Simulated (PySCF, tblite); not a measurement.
# HSiCl(SBu)2: geometry, infrared bands, NMR shifts and electronic excitations, part 1 of 2

What infrared bands, NMR shifts and electronic excitations should HSiCl(SBu)2 (`CCCCS[SiH](Cl)SCCCC`) show?

Programs: tblite 0.8.0 and PySCF 2.14.0, with density-fitted response routines of our own. Each step states its level of theory. These are calculated values for one molecule in the gas phase, unless marked as measured. Atoms are numbered from 0 throughout.

**What was measured.**

From U. Herzog, Habilitationsschrift, TU Bergakademie Freiberg, 2002/2003, for a solution: 29Si shift of Si5 against TMS 10.2 ppm.

The runs below are set against these values where they give the same quantity.

**1. The starting structure**

31 atoms, charge 0, multiplicity 1; geometry from: force field or distance geometry start.

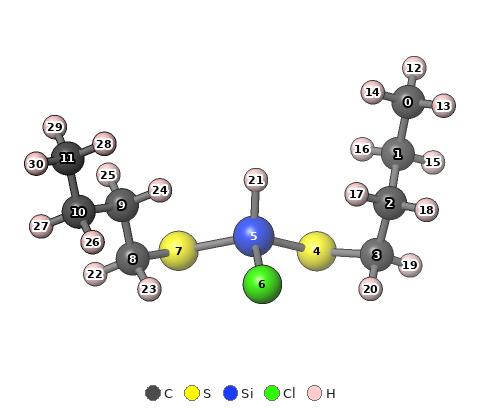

The starting geometry (carbon dark grey, sulfur yellow, silicon blue, chlorine green, hydrogen pink), atoms numbered.

**2. Geometry optimisation with GFN2-xTB**

Job settings and geometry (Å):

```
{"job": {"kind": "relax", "xc": "GFN2-xTB", "basis": "xTB"}, "charge": 0, "multiplicity": 1}
C      4.297400     1.663500    -0.268000
C      4.003500     0.212300    -0.613300
C      3.425000    -0.546300     0.588900
C      3.058000    -1.974800     0.248900
S      1.874100    -2.168200    -1.120800
Si     0.148800    -1.183100    -0.349600
Cl    -0.179900    -1.693300     1.581600
S     -1.482000    -1.726300    -1.589600
C     -2.895500    -1.287800    -0.519100
C     -3.084200     0.214700    -0.367700
C     -4.358200     0.548000     0.399600
C     -4.552300     2.050800     0.550800
H      4.716300     2.177400    -1.114100
H      4.988900     1.742100     0.562900
H      3.365800     2.187000     0.010000
H      4.930500    -0.282900    -0.898900
H      3.313900     0.158600    -1.440200
H      2.525500    -0.023800     0.943400
H      4.139100    -0.555900     1.411000
H      3.943600    -2.530600    -0.068600
H      2.627600    -2.482000     1.126200
H      0.332300     0.267900    -0.371900
H     -3.759100    -1.721800    -0.998700
H     -2.762600    -1.776000     0.443800
H     -2.217500     0.641400     0.155400
H     -3.132200     0.667500    -1.359000
H     -4.304100     0.094000     1.391500
H     -5.213300     0.123000    -0.117800
H     -3.728000     2.494000     1.112200
H     -4.585400     2.532400    -0.419600
H     -5.471800     2.266600     1.070800
```

The run is started by

```sh
$ OMP_NUM_THREADS=2 python probes_run.py task.json out
```

One launch serves the whole session: the jobs run in the order shown.

Log:

```text
step      E/eV     max force
  0   -1080.16068    0.768
  1   -1080.18599    0.122
  2   -1080.18807    0.074
  3   -1080.18956    0.047
  4   -1080.19001    0.041
  5   -1080.19032    0.024
  6   -1080.19042    0.017
  7   -1080.19051    0.017
  8   -1080.19058    0.016
  9   -1080.19063    0.016
 10   -1080.19067    0.012
 11   -1080.19071    0.012
 12   -1080.19074    0.011
 13   -1080.19077    0.012
 14   -1080.19079    0.012
 15   -1080.19082    0.010
 16   -1080.19086    0.014
 17   -1080.19089    0.012
 18   -1080.19092    0.012
 19   -1080.19095    0.014
 20   -1080.19099    0.014
 21   -1080.19103    0.016
 22   -1080.19107    0.013
 23   -1080.19111    0.014
 24   -1080.19116    0.014
 25   -1080.19121    0.013
 26   -1080.19124    0.011
 27   -1080.19126    0.010
 28   -1080.19129    0.012
 29   -1080.19132    0.014
 30   -1080.19134    0.011
 31   -1080.19136    0.011
 32   -1080.19138    0.009
```

Hardware: 2 threads of Intel Xeon Platinum 8488C, shared host.

Step by step:

| step | energy from step 0 (eV) | largest force (eV/Å) |
| --- | --- | --- |
| 0 | 0.0000 | 0.7681 |
| 1 | -0.0253 | 0.1222 |
| 2 | -0.0274 | 0.0743 |
| 3 | -0.0289 | 0.0475 |
| 4 | -0.0293 | 0.0411 |
| 5 | -0.0296 | 0.0241 |
| 6 | -0.0297 | 0.0170 |
| 7 | -0.0298 | 0.0171 |
| 8 | -0.0299 | 0.0163 |
| 9 | -0.0300 | 0.0161 |
| 10 | -0.0300 | 0.0121 |
| 11 | -0.0300 | 0.0117 |
| 12 | -0.0301 | 0.0114 |
| 13 | -0.0301 | 0.0120 |
| 14 | -0.0301 | 0.0124 |
| 15 | -0.0301 | 0.0105 |
| 16 | -0.0302 | 0.0143 |
| 17 | -0.0302 | 0.0121 |
| 18 | -0.0302 | 0.0124 |
| 19 | -0.0303 | 0.0140 |
| 20 | -0.0303 | 0.0144 |
| 21 | -0.0303 | 0.0164 |
| 22 | -0.0304 | 0.0128 |
| 23 | -0.0304 | 0.0136 |
| 24 | -0.0305 | 0.0143 |
| 25 | -0.0305 | 0.0132 |
| 26 | -0.0306 | 0.0115 |
| 27 | -0.0306 | 0.0103 |
| 28 | -0.0306 | 0.0118 |
| 29 | -0.0306 | 0.0136 |
| 30 | -0.0307 | 0.0114 |
| 31 | -0.0307 | 0.0106 |
| 32 | -0.0307 | 0.0095 |

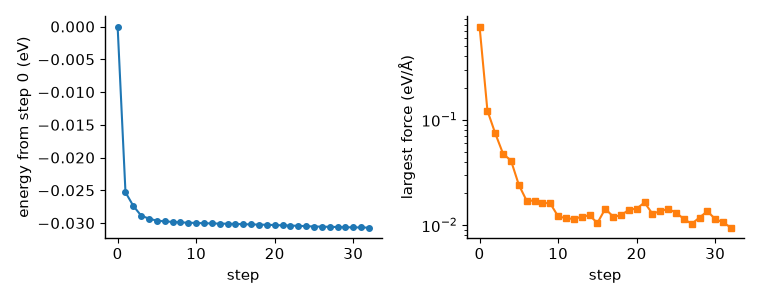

Energy and force, step by step.

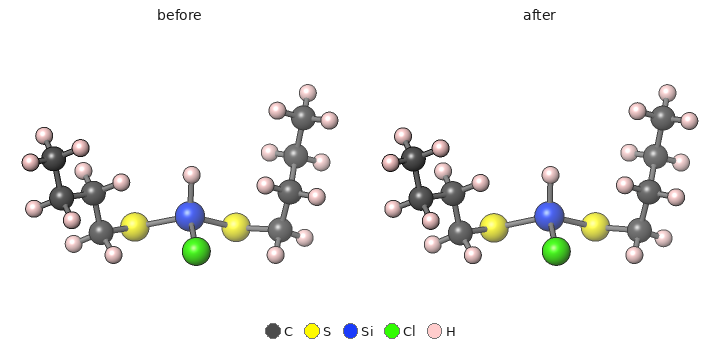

The geometry before (left) and after (right).

Close pairs (by a distance rule), those that changed most:

| bond | before (Å) | after (Å) | change (Å) |
| --- | --- | --- | --- |
| C0–H14 | 1.104 | 1.088 | -0.016 |
| C1–H16 | 1.078 | 1.092 | +0.014 |
| Si5–S7 | 2.119 | 2.132 | +0.013 |
| C0–H12 | 1.075 | 1.087 | +0.012 |
| C3–H20 | 1.101 | 1.089 | -0.012 |
| C8–H22 | 1.079 | 1.090 | +0.011 |
| C3–S4 | 1.821 | 1.831 | +0.011 |
| C11–H30 | 1.078 | 1.087 | +0.009 |

The end geometry stands in the next job.

**3. Vibrational analysis with GFN2-xTB**

Job settings and geometry (Å):

```
{"job": {"kind": "ir", "xc": "GFN2-xTB", "basis": "xTB"}, "charge": 0, "multiplicity": 1}
C      4.300878     1.666963    -0.261037
C      4.013862     0.210429    -0.600676
C      3.414770    -0.537213     0.587167
C      3.049335    -1.974453     0.257323
S      1.876025    -2.146760    -1.138180
Si     0.149976    -1.175480    -0.349465
Cl    -0.160824    -1.679938     1.589179
S     -1.494346    -1.746391    -1.580993
C     -2.906409    -1.289682    -0.512002
C     -3.082419     0.211133    -0.370180
C     -4.360662     0.545852     0.397789
C     -4.543350     2.050512     0.551820
H      4.726190     2.180059    -1.119640
H      5.005056     1.736160     0.565307
H      3.385679     2.180611     0.025838
H      4.937490    -0.285078    -0.906524
H      3.319565     0.162013    -1.441923
H      2.527778    -0.007392     0.942923
H      4.137390    -0.557142     1.407949
H      3.927563    -2.532386    -0.065325
H      2.607477    -2.475389     1.117855
H      0.319269     0.272658    -0.385679
H     -3.771589    -1.732828    -1.004174
H     -2.765811    -1.769391     0.455783
H     -2.222916     0.633316     0.156404
H     -3.121410     0.661948    -1.364029
H     -4.318976     0.079611     1.384847
H     -5.218709     0.126355    -0.131755
H     -3.705182     2.483281     1.093374
H     -4.606109     2.528288    -0.423261
H     -5.455659     2.268791     1.101295
```

Log:

```text
mode    cm-1     km/mol
  1      17.1      0.06
  2      24.0      0.10
  3      26.6      0.04
  4      44.5      0.52
  5      58.6      0.01
  6      69.5      0.26
  7      88.9      0.26
  8     102.3      1.02
  9     119.9      3.41
 10     133.5      0.42
 11     155.8      2.65
 12     161.1      1.38
 13     195.5     18.39
 14     211.6      2.11
 15     234.5      0.14
 16     237.3      0.55
 17     266.0      0.47
 18     306.4      0.17
 19     341.4      1.20
 20     391.5      0.59
 21     426.4     26.06
 22     469.8      2.64
 23     551.6     70.32
 24     563.7    117.33
 25     644.0    201.71
 26     668.7     38.10
 27     686.4    252.65
 28     740.6      0.95
 29     767.6      9.74
 30     781.5     17.67
 31     812.2      1.13
 32     831.4      0.87
 33     909.5      0.93
 34     929.5      1.64
 35     941.3      7.58
 36     943.0      3.74
 37    1052.4      2.35
 38    1058.1      1.01
 39    1070.3      0.50
 40    1072.6      3.92
 41    1093.6      0.57
 42    1101.7      0.21
 43    1120.2      5.61
 44    1125.5      3.99
 45    1190.5      1.37
 46    1209.9      1.05
 47    1224.8      5.76
 48    1227.4      7.74
 49    1261.4      0.95
 50    1266.6     10.42
 51    1278.4      0.68
 52    1279.4      7.13
 53    1302.9      0.39
 54    1304.3      4.94
 55    1361.0      5.01
 56    1368.8      1.04
 57    1415.8      1.56
 58    1416.7      1.83
 59    1445.9      5.64
 60    1453.0      3.44
 61    1486.1      3.05
 62    1491.2      0.81
 63    1494.5      0.65
 64    1495.8      0.25
 65    1502.4      3.75
 66    1503.7      3.23
 67    1504.4      1.23
 68    1505.9      2.13
 69    2257.7    139.30
 70    2953.9     26.22
 71    2963.0      5.47
 72    2973.2     11.37
 73    2973.7     46.30
 74    2979.8     48.88
 75    2981.6      2.02
 76    2985.0     29.10
 77    2986.3     14.35
 78    2992.0     28.41
 79    2992.5     46.83
 80    3002.6     19.43
 81    3005.4     14.25
 82    3030.3     58.73
 83    3034.4     41.49
 84    3034.7     46.63
 85    3037.3     41.00
 86    3043.3     33.97
 87    3045.6     30.74
```

The strongest bands and the atoms that carry them (share of the mass-weighted mode):

```csv
cm⁻¹,km/mol,atoms
552,70.3,"Si5 60 %, S4 14 %, Cl6 12 %, S7 11 %"
564,117.3,"Si5 59 %, S7 20 %, S4 17 %"
644,201.7,H21 96 %
686,252.7,H21 80 %
2258,139.3,H21 97 %
2980,48.9,"H15 44 %, H16 35 %"
2992,46.8,"H23 42 %, H25 36 %"
3030,58.7,"H14 62 %, H13 27 %"
```

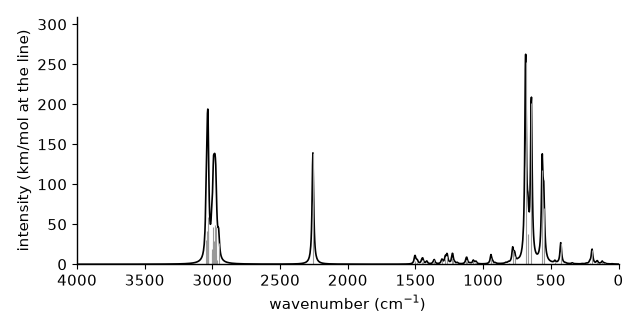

The infrared spectrum from these modes, unscaled. Lines are broadened to a width of 14 cm⁻¹ (Lorentzian).

**4. Relaxing the molecule at PBE0-D3(BJ)/def2-SVP**

Job settings and geometry (Å):

```
{"job": {"xc": "PBE0", "basis": "def2-SVP", "d3": "d3bj", "grid": 1, "shake": 0.01, "kind": "geom"}, "charge": 0, "multiplicity": 1}
C      4.321290     1.641410    -0.256860
C      4.008180     0.205900    -0.602830
C      3.394570    -0.539530     0.578510
C      3.082560    -1.972200     0.253800
S      1.873210    -2.153440    -1.148730
Si     0.146070    -1.170660    -0.351850
Cl    -0.151250    -1.681940     1.589420
S     -1.478890    -1.740940    -1.586050
C     -2.908240    -1.284280    -0.492650
C     -3.085120     0.208700    -0.360160
C     -4.369530     0.542930     0.406610
C     -4.537550     2.051430     0.558520
H      4.697910     2.190270    -1.129240
H      4.988370     1.738920     0.572310
H      3.381230     2.169850     0.026100
H      4.936960    -0.271020    -0.899050
H      3.321500     0.173130    -1.443980
H      2.518520    -0.001550     0.948750
H      4.135240    -0.564970     1.410240
H      3.902620    -2.525480    -0.060410
H      2.591090    -2.474780     1.108210
H      0.326840     0.252320    -0.394820
H     -3.764490    -1.721260    -1.025750
H     -2.770790    -1.766110     0.449690
H     -2.207010     0.621400     0.159950
H     -3.131890     0.676010    -1.364250
H     -4.322700     0.062430     1.401670
H     -5.211180     0.133890    -0.120380
H     -3.701690     2.476890     1.085370
H     -4.614110     2.541990    -0.437860
H     -5.461620     2.265580     1.103540
```

Log:

```text
step   0  E = -1860.86369503  max force = 0.062111
step   1  E = -1860.87525280  max force = 0.016037
step   2  E = -1860.87606345  max force = 0.004454
step   3  E = -1860.87617981  max force = 0.001630
step   4  E = -1860.87620416  max force = 0.000966
step   5  E = -1860.87622525  max force = 0.001543
step   6  E = -1860.87623500  max force = 0.001748
step   7  E = -1860.87624262  max force = 0.001000
step   8  E = -1860.87624504  max force = 0.000215
optimisation converged
```

Wall time 4.8 min (2 threads of Intel Xeon Platinum 8488C, shared host); peak memory 2.2 GiB.

Step by step:

```
step  energy from step 0 (eV)  largest force component (eV/Å)
   0                   0.0000                          3.1939
   1                  -0.3145                          0.8247
   2                  -0.3366                          0.2290
   3                  -0.3397                          0.0838
   4                  -0.3404                          0.0497
   5                  -0.3410                          0.0793
   6                  -0.3412                          0.0899
   7                  -0.3414                          0.0514
   8                  -0.3415                          0.0111
```

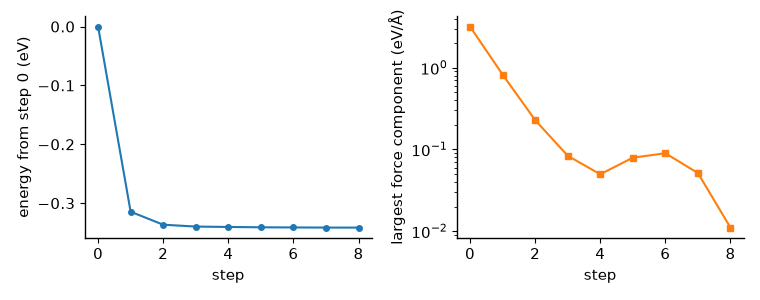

Energy and largest force along the relaxation.

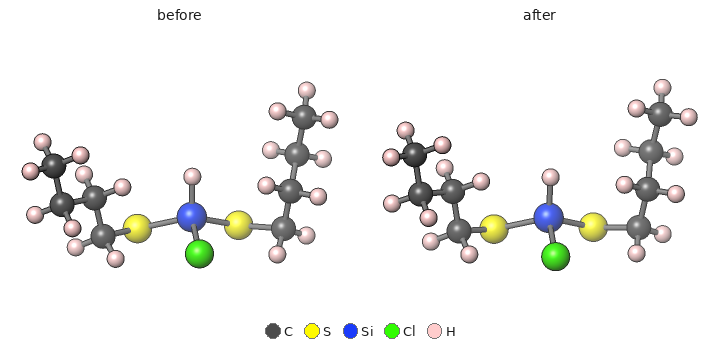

The geometry before (left) and after (right).

Close pairs (by a distance rule), those that changed most:

```
   bond  before (Å)  after (Å)  change (Å)
 C3–H19       1.038      1.101      +0.064
Si5–Cl6       2.029      2.085      +0.056
Si5–H21       1.435      1.488      +0.053
 C8–H23       1.067      1.101      +0.034
 C0–H13       1.069      1.102      +0.033
C10–H27       1.074      1.104      +0.030
C11–H28       1.076      1.102      +0.026
  S7–C8       1.857      1.835      -0.022
```

The final coordinates are the input of the step that follows.

```csv
at the end point,value
point group (found at 0.08 Å tolerance),C1
"rotational constants (GHz, main isotopes)","0.718, 0.248, 0.223"
dipole moment (D),2.02
```

(Continued in part 2 of 2.)
